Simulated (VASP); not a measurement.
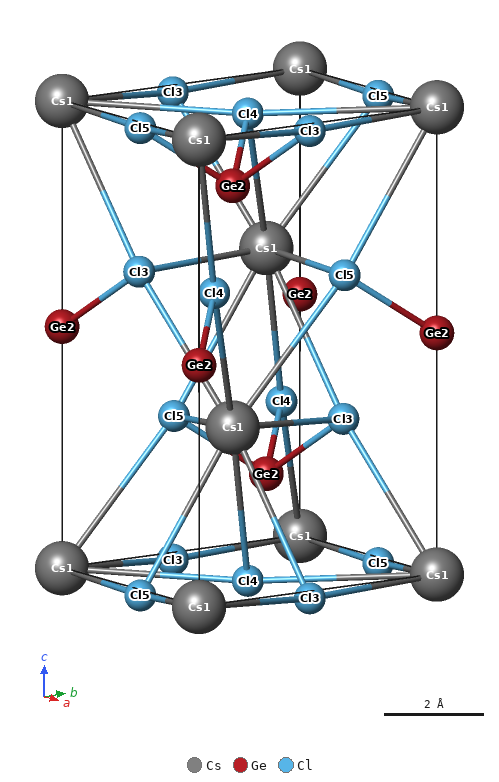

The input geometry (ball-and-stick view of the cell 3 times as large as that of the calculation, set on its symmetry axes, seen slightly off an axis; atoms are numbered from 1 in the order of the input).

# Run report: CsGeCl3, polarization calculation

The run: polarization calculation of CsGeCl3 (R3m, 5 atoms in the cell). Method and program: Kohn-Sham DFT of a periodic cell, LDA, VASP PAW LDA potentials, materialsproject, no spin polarisation (VASP 6.6.1).

The structure derives from a Materials Project entry.

### INCAR
```
ALGO = Fast
EDIFF = 1E-6
ENCUT = 520
ISIF = 2
ISMEAR = 0
LASPH = True
LCALCPOL = True
LCHARG = False
LREAL = False
LWAVE = False
NELM = 80
PREC = Accurate
SIGMA = 0.05
```

### KPOINTS
```
k-points
0
Gamma
  5 5 5
```

### POSCAR
```
CsGeCl3
5.4619
    0.704300040407      0.406627817921      0.581903830828
   -0.704300040407      0.406627817921      0.581903830828
    0.000000000000     -0.813255635841      0.581903830828
Cs Ge Cl
1 1 3
Direct
    0.9984033500      0.9984033500      0.9984033500
    0.5155331500      0.5155331500      0.5155331500
    0.9486381700      0.4967126700      0.4967126700
    0.4967126700      0.9486381700      0.4967126700
    0.4967126700      0.4967126700      0.9486381700
```

Run on 1 thread of Intel Xeon (Sapphire Rapids), 256 GiB of memory available, shared host.

Launch command:
```bash
cat potpaw_LDA.64/Cs_sv/POTCAR potpaw_LDA.64/Ge_d/POTCAR potpaw_LDA.64/Cl/POTCAR > POTCAR
mpirun -np 1 vasp_std > vasp.out
```

### OSZICAR
```
N       E                     dE             d eps       ncg     rms          rms(c)
DAV:   1     0.415211896777E+03    0.41521E+03   -0.20300E+04  1178   0.222E+03
DAV:   2     0.411029535232E+02   -0.37411E+03   -0.36548E+03  1182   0.558E+02
DAV:   3    -0.173917874847E+02   -0.58495E+02   -0.58231E+02  1154   0.160E+02
DAV:   4    -0.201161815909E+02   -0.27244E+01   -0.27173E+01  1288   0.416E+01
DAV:   5    -0.201823835707E+02   -0.66202E-01   -0.66089E-01  1284   0.610E+00    0.701E+00
RMM:   6    -0.196592993984E+02    0.52308E+00   -0.99054E-01  1349   0.473E+00    0.432E+00
RMM:   7    -0.196308757800E+02    0.28424E-01   -0.78700E-01  1431   0.323E+00    0.188E+00
RMM:   8    -0.196351363982E+02   -0.42606E-02   -0.26787E-01  1368   0.314E+00    0.713E-01
RMM:   9    -0.196173391936E+02    0.17797E-01   -0.40117E-02  1417   0.136E+00    0.254E-01
RMM:  10    -0.196180939682E+02   -0.75477E-03   -0.11073E-02  1531   0.530E-01    0.969E-02
RMM:  11    -0.196182708091E+02   -0.17684E-03   -0.18849E-03  1583   0.220E-01    0.309E-02
RMM:  12    -0.196182864191E+02   -0.15610E-04   -0.28789E-04  1554   0.978E-02    0.161E-02
RMM:  13    -0.196182892133E+02   -0.27943E-05   -0.55165E-05  1506   0.382E-02    0.471E-03
RMM:  14    -0.196182901507E+02   -0.93736E-06   -0.77126E-06  1211   0.148E-02
   1 F= -.19618290E+02 E0= -.19618290E+02  d E =-.254591E-12
```

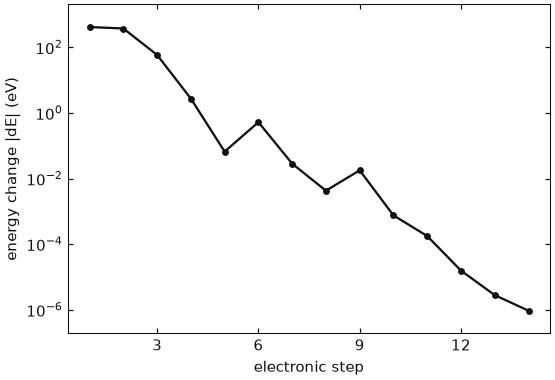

Convergence of the self-consistent field: energy change |dE| against the electronic step. It takes 14 electronic steps. The density is held fixed in the first few steps, and dE rises again when its update begins.

### Parts of OUTCAR
```
EDIFF = 1E-6
   ENCUT = 520
   ISIF = 2
   ISMEAR = 0
   LASPH = True
   LREAL = False
   NELM = 80
   PREC = Accurate

 ion  position               nearest neighbor table
   1  0.998  0.998  0.998-
   2  0.516  0.516  0.516-   3 2.37   4 2.37   5 2.37
   3  0.949  0.497  0.497-   2 2.37
   4  0.497  0.949  0.497-   2 2.37
   5  0.497  0.497  0.949-   2 2.37

  LATTYP: Found a trigonal (rhomboedric) cell.
 ALAT       =     5.4618912543
 COS(alpha) =     0.0079197291

  Lattice vectors:

 A1 = (   3.8468163907,   2.2209604787,   3.1783005336)
 A2 = (  -3.8468163907,   2.2209604787,   3.1783005336)
 A3 = (   0.0000000000,  -4.4419209574,   3.1783005336)

Analysis of symmetry for initial positions (statically):
=====================================================================
 Subroutine PRICEL returns:
 Original cell was already a primitive cell.

 Routine SETGRP: Setting up the symmetry group for a
 trigonal (rhombohedral) supercell.

 Subroutine GETGRP returns: Found  6 space group operations
 (whereof  6 operations were pure point group operations)
 out of a pool of 12 trial point group operations.

The static configuration has the point symmetry C_3v.

Analysis of symmetry for dynamics (positions and initial velocities):
=====================================================================
 Subroutine PRICEL returns:
 Original cell was already a primitive cell.

 Routine SETGRP: Setting up the symmetry group for a
 trigonal (rhombohedral) supercell.

 Subroutine GETGRP returns: Found  6 space group operations
 (whereof  6 operations were pure point group operations)
 out of a pool of 12 trial point group operations.

The dynamic configuration has the point symmetry C_3v.

 Subroutine INISYM returns: Found  6 space group operations
 (whereof  6 operations are pure point group operations),
 and found     1 'primitive' translations

----------------------------------------------------------------------------------------

                                     Primitive cell

  volume of cell :     162.9253

  direct lattice vectors                    reciprocal lattice vectors
     3.846816391  2.220960479  3.178300534     0.129977610  0.075042608  0.104877852
    -3.846816391  2.220960479  3.178300534    -0.129977610  0.075042608  0.104877852
     0.000000000 -4.441920957  3.178300534     0.000000000 -0.150085216  0.104877852

  length of vectors
     5.461891254  5.461891254  5.461891254     0.183098159  0.183098159  0.183098159

  position of ions in fractional coordinates (direct lattice)
     0.998403350  0.998403350  0.998403350
     0.515533150  0.515533150  0.515533150
     0.948638170  0.496712670  0.496712670
     0.496712670  0.948638170  0.496712670
     0.496712670  0.496712670  0.948638170

  ion indices of the primitive-cell ions
   primitive index   ion index
                 1           1
                 2           2
                 3           3
                 4           4
                 5           5

----------------------------------------------------------------------------------------

 KPOINTS: k-points

Automatic generation of k-mesh.
 Grid dimensions read from file:
 generate k-points for:    5    5    5

 Generating k-lattice:

  Cartesian coordinates                     Fractional coordinates (reciprocal lattice)
     0.025995522  0.015008522  0.020975570     0.200000000  0.000000000  0.000000000
    -0.025995522  0.015008522  0.020975570     0.000000000  0.200000000  0.000000000
     0.000000000 -0.030017043  0.020975570    -0.000000000 -0.000000000  0.200000000

  Length of vectors
     0.036619632  0.036619632  0.036619632

  Shift w.r.t. Gamma in fractional coordinates (k-lattice)
     0.000000000  0.000000000  0.000000000

 Subroutine IBZKPT returns following result:
 ===========================================

 Found     19 irreducible k-points:

 Following reciprocal coordinates:
            Coordinates               Weight
  0.000000  0.000000  0.000000      1.000000
  0.200000  0.000000  0.000000      6.000000
  0.400000  0.000000  0.000000      6.000000
  0.200000  0.200000  0.000000      6.000000
  0.400000  0.200000 -0.000000     12.000000
 -0.400000  0.200000 -0.000000     12.000000
 -0.200000  0.200000  0.000000      6.000000
  0.400000  0.400000  0.000000      6.000000
 -0.400000  0.400000  0.000000      6.000000
  0.200000  0.200000  0.200000      2.000000
  0.400000  0.200000  0.200000      6.000000
 -0.400000  0.200000  0.200000      6.000000
 -0.200000  0.200000  0.200000      6.000000
  0.400000  0.400000  0.200000      6.000000
 -0.400000  0.400000  0.200000     12.000000
 -0.200000  0.400000  0.200000     12.000000
 -0.400000 -0.400000  0.200000      6.000000
  0.400000  0.400000  0.400000      2.000000
 -0.400000  0.400000  0.400000      6.000000
   k-points           NKPTS =     19   k-points in BZ     NKDIM =     19   number of bands    NBANDS=     26
   number of dos      NEDOS =    301   number of ions     NIONS =      5
   total plane-waves  NPLWV =  74088
   dimension x,y,z NGX =    42 NGY =   42 NGZ =   42
   dimension x,y,z NGXF=    84 NGYF=   84 NGZF=   84
   ions per type =               1   1   3
   NGX,Y,Z   is equivalent  to a cutoff of  12.78, 12.78, 12.78 a.u.
   NGXF,Y,Z  is equivalent  to a cutoff of  25.57, 25.57, 25.57 a.u.
 SYSTEM =  unknown system
   PREC   = accura    normal or accurate (medium, high low for compatibility)
   ISTART =      0    job   : 0-new  1-cont  2-samecut
   ICHARG =      2    charge: 1-file 2-atom 10-const
   ISPIN  =      1    spin polarized calculation?
   LNONCOLLINEAR =      F non collinear calculations
   LSORBIT =      F    spin-orbit coupling
   LASPH  =      T    aspherical Exc in radial PAW
   ENCUT  =  520.0 eV  38.22 Ry    6.18 a.u.  10.16 10.16 10.16*2*pi/ulx,y,z
   NELM   =     80;   NELMIN=  2; NELMDL= -5     # of ELM steps
   EDIFF  = 0.1E-05   stopping-criterion for ELM
   LREAL  =      F    real-space projection
   EDIFFG = 0.1E-04   stopping-criterion for IOM
   NSW    =      0    number of steps for IOM
   IBRION =     -1    ionic relax: 0-MD 1-quasi-New 2-CG
   NFREE  =      0    steps in history (QN), initial steepest desc. (CG)
   ISIF   =      2    stress and relaxation
   ISYM   =      2    0-nonsym 1-usesym 2-fastsym
   POTIM  = 0.5000    time-step for ionic-motion
   TEBEG  =    0.0;   TEEND  =   0.0 temperature during run
   PSTRESS=    0.0 pullay stress
   NELECT =      44.0000    total number of electrons
   NUPDOWN=      -1.0000    fix difference up-down
   EMIN   =  10.00;   EMAX   =-10.00  energy-range for DOS
   EFERMI =   0.00;   METHOD = LEGACY
   ISMEAR =     0;   SIGMA  =   0.05  broadening in eV -4-tet -1-fermi 0-gaus
   EFERMI_NEDOS =   21; number of points for ismear=-14 and -15
   IALGO  =     68    algorithm
   IMIX   =      4    mixing-type and parameters
     AMIX     =   0.40;   BMIX     =  1.00
     AMIX_MAG =   1.60;   BMIX_MAG =  1.00
  volume/ion in A,a.u.               =      32.59       219.89
  Fermi-wavevector in a.u.,A,eV,Ry     =   1.058188  1.999686 15.235289  1.119762
  Thomas-Fermi vector in A             =   2.193488
   LORBIT       =      0    0 simple, 1 ext, 2 COOP (PROOUT), +10 PAW based schemes
   GGA     = CA    functional components
   LHFCALC =     F    Hartree Fock is set to
   AEXX    =    0.0000 exact exchange contribution
   IVDW    =     0    specifies the selected vdW correction
   LEPSILON=     F    determine dielectric tensor
   LRPA    =     F    only Hartree local field effects (RPA)
   LRPA       =     F
 non-spin polarized calculation
 RMM-DIIS sequential band-by-band and
 Gauss-broadening in eV      SIGMA  =   0.05
  energy-cutoff  :      520.00
  volume of cell :      162.93
 maximum number of plane-waves:      4402
 NGX is ok and might be reduce to    42
   NGX = 21   NGY = 21   NGZ = 21

 number of electron      43.9999984 magnetization

 Free energy of the ion-electron system (eV)
  ---------------------------------------------------
  ext. energy  EPLUGINS =         0.00000000
  ---------------------------------------------------
  free energy    TOTEN  =       -19.61829015 eV

  energy without entropy =      -19.61829015  energy(sigma->0) =      -19.61829015

 E-fermi :   1.0484     XC(G=0):  -8.3737     alpha+bet : -7.3766

 val. band max:        0.8118094815   @ k =  -0.4000   0.4000   0.4000
 cond. band min:       3.5100901432   @ k =  -0.4000   0.4000   0.4000
 fundamental gap:      2.6982806618
 Fermi energy:         1.0484246825

 k-point     1 :       0.0000    0.0000    0.0000
  band No.  band energies     occupation
      1     -23.4308      2.00000
      2     -23.4308      2.00000
      3     -23.3932      2.00000
      4     -23.3932      2.00000
      5     -23.3717      2.00000
      6     -19.8973      2.00000
      7     -14.2691      2.00000
      8     -13.4136      2.00000
      9     -13.4136      2.00000
     10      -6.7311      2.00000
     11      -6.7261      2.00000
     12      -6.7261      2.00000
     13      -5.9406      2.00000
     14      -3.7480      2.00000
     15      -3.7480      2.00000
     16      -2.8726      2.00000
     17      -1.5605      2.00000
     18      -1.5605      2.00000
     19      -1.3791      2.00000
     20      -1.2748      2.00000
     21      -1.2748      2.00000
     22      -1.0810      2.00000
     23       4.4448      0.00000
     24       5.3070      0.00000
     25       5.3081      0.00000
     26       6.0659      0.00000

 k-point     2 :       0.2000    0.0000    0.0000
  band No.  band energies     occupation
      1     -23.4308      2.00000
      2     -23.4304      2.00000
      3     -23.3932      2.00000
      4     -23.3931      2.00000
      5     -23.3717      2.00000
      6     -19.8960      2.00000
      7     -14.2322      2.00000
      8     -13.4601      2.00000
      9     -13.4123      2.00000
     10      -6.7279      2.00000
     11      -6.7147      2.00000
     12      -6.7070      2.00000
     13      -6.1728      2.00000
     14      -3.7299      2.00000
     15      -3.6339      2.00000
     16      -2.5858      2.00000
     17      -1.6706      2.00000
     18      -1.5933      2.00000
     19      -1.4289      2.00000
     20      -1.3876      2.00000
     21      -1.3038      2.00000
     22      -0.9185      2.00000
     23       4.8318      0.00000
     24       5.5803      0.00000
     25       5.6075      0.00000
     26       6.2392      0.00000

 k-point     3 :       0.4000    0.0000    0.0000
  band No.  band energies     occupation
      1     -23.4308      2.00000
      2     -23.4299      2.00000
      3     -23.3932      2.00000
      4     -23.3929      2.00000
      5     -23.3717      2.00000
      6     -19.8938      2.00000
      7     -14.1607      2.00000
      8     -13.5470      2.00000
      9     -13.4103      2.00000
     10      -6.7169      2.00000
     11      -6.6958      2.00000
     12      -6.6908      2.00000
     13      -6.4514      2.00000
     14      -3.6998      2.00000
     15      -3.5293      2.00000
     16      -2.3424      2.00000
     17      -1.8119      2.00000
     18      -1.5961      2.00000
     19      -1.5170      2.00000
     20      -1.4123      2.00000
     21      -1.3721      2.00000
     22      -0.4720      2.00000
     23       4.3175      0.00000
     24       5.6158      0.00000
     25       6.1425      0.00000
     26       6.5309      0.00000

 k-point     4 :       0.2000    0.2000    0.0000
  band No.  band energies     occupation
      1     -23.4306      2.00000
      2     -23.4303      2.00000
      3     -23.3932      2.00000
      4     -23.3931      2.00000
      5     -23.3717      2.00000
      6     -19.8947      2.00000
      7     -14.1957      2.00000
      8     -13.4758      2.00000
      9     -13.4376      2.00000
     10      -6.7316      2.00000
     11      -6.7171      2.00000
     12      -6.6997      2.00000
     13      -6.3949      2.00000
     14      -3.6925      2.00000
     15      -3.3528      2.00000
     16      -2.5504      2.00000
     17      -1.7819      2.00000
     18      -1.6804      2.00000
     19      -1.4340      2.00000
     20      -1.3473      2.00000
     21      -1.2221      2.00000
     22      -0.8149      2.00000
     23       5.1415      0.00000
     24       5.5703      0.00000
     25       5.7203      0.00000
     26       5.9346      0.00000

 k-point     5 :       0.4000    0.2000   -0.0000
  band No.  band energies     occupation
      1     -23.4306      2.00000
      2     -23.4298      2.00000
      3     -23.3932      2.00000
      4     -23.3929      2.00000
      5     -23.3717      2.00000
      6     -19.8927      2.00000
      7     -14.1231      2.00000
      8     -13.5502      2.00000
      9     -13.4443      2.00000
     10      -6.7732      2.00000
     11      -6.7198      2.00000
     12      -6.6853      2.00000
     13      -6.6242      2.00000
     14      -3.6474      2.00000
     15      -3.1240      2.00000
     16      -2.4339      2.00000
     17      -1.9193      2.00000
     18      -1.7036      2.00000
     19      -1.4741      2.00000
     20      -1.3945      2.00000
     21      -1.2157      2.00000
     22      -0.2977      2.00000
     23       4.1691      0.00000
     24       5.4709      0.00000
     25       5.9054      0.00000
     26       6.3750      0.00000

 [... the levels of 13 k-points are left out ...]

 k-point    19 :      -0.4000    0.4000    0.4000
  band No.  band energies     occupation
      1     -23.4295      2.00000
      2     -23.4295      2.00000
      3     -23.3929      2.00000
      4     -23.3929      2.00000
      5     -23.3718      2.00000
      6     -19.8886      2.00000
      7     -13.9533      2.00000
      8     -13.5714      2.00000
      9     -13.5653      2.00000
     10      -7.4634      2.00000
     11      -6.7943      2.00000
     12      -6.7932      2.00000
     13      -6.7717      2.00000
     14      -2.6482      2.00000
     15      -2.5127      2.00000
     16      -2.2947      2.00000
     17      -2.0915      2.00000
     18      -2.0881      2.00000
     19      -1.1243      2.00000
     20      -1.0677      2.00000
     21      -0.9919      2.00000
     22       0.8118      2.00000
     23       3.5101      0.00000
     24       3.5554      0.00000
     25       3.7476      0.00000
     26       6.6629      0.00000

------------------------ aborting loop because EDIFF is reached ----------------------------------------

            Ionic dipole moment: p[ion]=(     0.00000    -0.00000    -1.93045 ) |e| Angst

 Total electronic dipole moment: p[elc]=(     0.00000     0.00000     4.34265 ) |e| Angst

  FORCE on cell =-STRESS in cart. coord.  units (eV):
  Direction    XX          YY          ZZ          XY          YZ          ZX
  --------------------------------------------------------------------------------------
  -------------------------------------------------------------------------------------
  Total       -1.9446075     -1.9446075     -1.9563668      0.0000000     -0.0000000      0.0000000
  in kB      -19.1229126    -19.1229126    -19.2385514      0.0000000     -0.0000000      0.0000000
  external PRESSURE =     -19.1614589 kB  Pullay stress =       0.0000000 kB

 VOLUME and BASIS-vectors are now :
 -----------------------------------------------------------------------------
  energy-cutoff  :      520.00
  volume of cell :      162.93
      direct lattice vectors                 reciprocal lattice vectors
     3.846816391  2.220960479  3.178300534     0.129977610  0.075042608  0.104877852
    -3.846816391  2.220960479  3.178300534    -0.129977610  0.075042608  0.104877852
     0.000000000 -4.441920957  3.178300534     0.000000000 -0.150085216  0.104877852

 POSITION                                       TOTAL-FORCE (eV/Angst)
 -----------------------------------------------------------------------------------
      0.00000      0.00000      9.51968         0.000000     -0.000000     -0.008320
      0.00000      0.00000      4.91556         0.000000     -0.000000     -0.125288
      1.73847      1.00371      6.17246         0.046177      0.026660      0.044536
     -1.73847      1.00371      6.17246        -0.046177      0.026660      0.044536
      0.00000     -2.00742      6.17246         0.000000     -0.053320      0.044536
 -----------------------------------------------------------------------------------
    total drift:                               -0.000000      0.000003     -0.001583

  FREE ENERGIE OF THE ION-ELECTRON SYSTEM (eV)
  ---------------------------------------------------
  free  energy   TOTEN  =       -19.6182901507 eV

  energy  without entropy=      -19.6182901507  energy(sigma->0) =      -19.61829015
```

### CONTCAR
```
CsGeCl3
   5.46190000000000
     0.7043000404069999    0.4066278179209999    0.5819038308280000
    -0.7043000404069999    0.4066278179209999    0.5819038308280000
     0.0000000000000000   -0.8132556358410000    0.5819038308280000
  Cs              Ge              Cl
     1     1     3
Direct
     0.9984033499999967    0.9984033499999967    0.9984033499999967
     0.5155331500000031    0.5155331500000031    0.5155331500000031
     0.9486381700000024    0.4967126700000009    0.4967126700000009
     0.4967126700000009    0.9486381700000024    0.4967126700000009
     0.4967126700000009    0.4967126700000009    0.9486381700000024

  0.00000000E+00  0.00000000E+00  0.00000000E+00
  0.00000000E+00  0.00000000E+00  0.00000000E+00
  0.00000000E+00  0.00000000E+00  0.00000000E+00
  0.00000000E+00  0.00000000E+00  0.00000000E+00
  0.00000000E+00  0.00000000E+00  0.00000000E+00
```

### Summary

| quantity | value |
| --- | --- |
| outcome | converged |
| space group (tolerance 0.01 Å) | R3m (160) |
| electrons treated | 44 |
| Fermi energy of the self-consistent step | 1.048 eV |
| wall time | 1.7 min |
| peak memory | 0.27 GiB |
